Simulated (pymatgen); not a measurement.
# What a change of the lattice constants does to the lines of CaGeO₃

CaGeO₃ (space group Pnma, No. 62); a = 5.269 Å, b = 7.445 Å and c = 5.261 Å. Kinematic patterns for Cu Kα radiation (1.5418 Å), computed for this cell and for copies with all axes scaled by −2.0 % and −1.0 %.

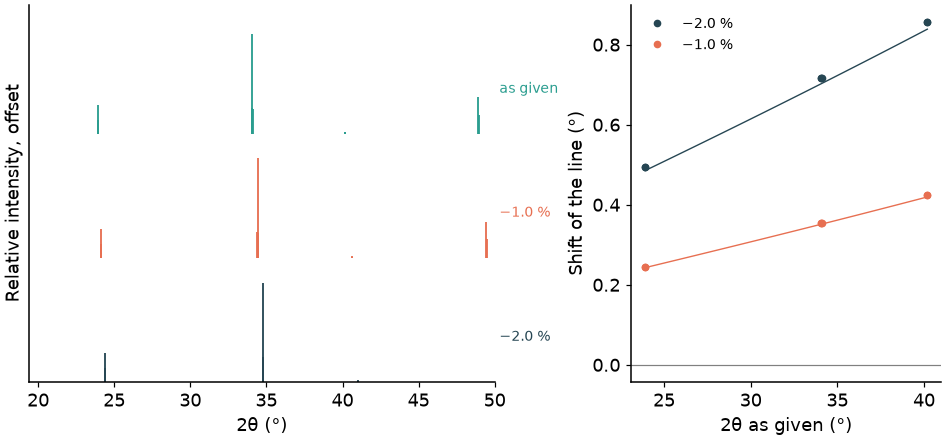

When every axis shrinks by 2.0 %, (101) at 23.90° moves by 0.50° and (112) at 40.19° by 0.86°. Differentiating Bragg's law gives Δ(2θ) = −2 tan θ · Δd/d (the curves on the right), so the same strain shifts lines at high angles most. That's why lattice constants are best taken from them.

Measured cost of the runs behind these results (pymatgen, X-ray powder pattern, CaGeO3): 2 runs, 1.3 s each, on 1 thread of Arm Neoverse V2, shared host.
